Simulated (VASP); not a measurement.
# PtSe₂: vibrational heat capacity

Sudovikovite (PtSe₂, space group P3̄m1, No. 164); a = 3.761 Å and c = 4.840 Å. The phonons behind the curve were computed with PBEsol in VASP by finite displacements in a 3 × 3 × 2 supercell.

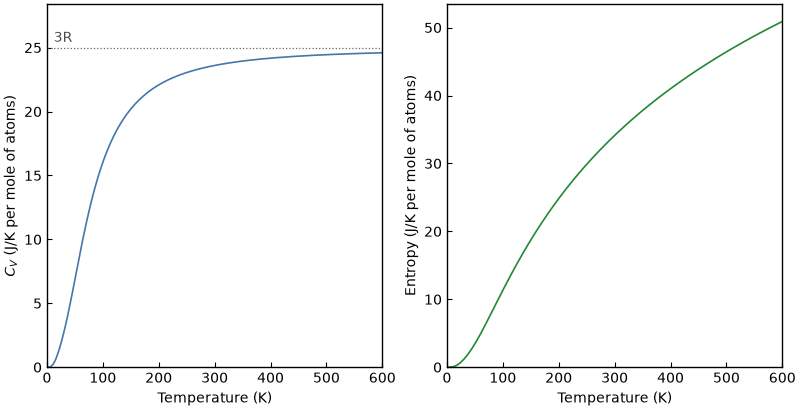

At 300 K the heat capacity is 23.6 J/K per mole of atoms, 95 % of the classical 3R = 24.9. It passes half of the classical value at 77 K. The highest phonon frequency is 231 cm⁻¹, which corresponds to 332 K: far below that temperature the stiffest modes are hardly excited. The vibrational entropy at 300 K is 34.1 J/K per mole of atoms. The calculation is harmonic and at constant volume, so a measured heat capacity at constant pressure lies somewhat higher at high temperature.

Run time: 67 min on 4 MPI ranks of AMD EPYC 7R43 (Zen 3), shared host (VASP, finite displacements, PBEsol, PtSe2, 54 atoms, k-mesh 3×3×3, cutoff 350 eV).
